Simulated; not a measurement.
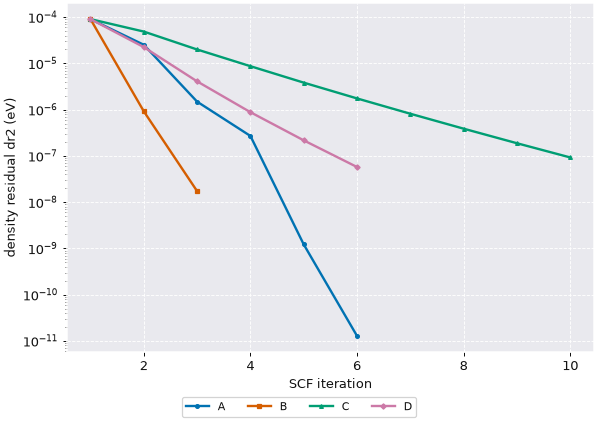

The same cell was run with different SCF settings; each curve is one run.
C (Fd-3m, 2 atoms in the cell); DFT, PBE, PAW, plane waves, scalar-relativistic; cutoff 420 eV, 14×14×14 k-mesh, Fermi–Dirac smearing of 0.1 eV.
All start from atomic densities corrected by a trained network.

A: iteration limit 15
B: Broyden, beta 0.9, history 3, no preconditioner
C: linear mixing, beta 0.3, no preconditioner
D: linear mixing, beta 0.5, no preconditioner

Question: How did each run end?

Answer: Run B converged in 3 iterations. Run A converged in 6 iterations. Run D converged in 6 iterations. Run C converged in 10 iterations.

Question: Which is quickest by iteration count?

Answer: Run B (Broyden, beta 0.9, history 3, no preconditioner), with 3 against 6 for the next.

The converged runs agree in energy within 1 meV per atom.

Cost: 4 timed runs behind this (inputs of 2 atoms) took 0.29 to 0.33 s of wall time each, on 2 threads of Intel Xeon 6975P-C (Granite Rapids). The hosts were shared with other jobs. The program was a development build.
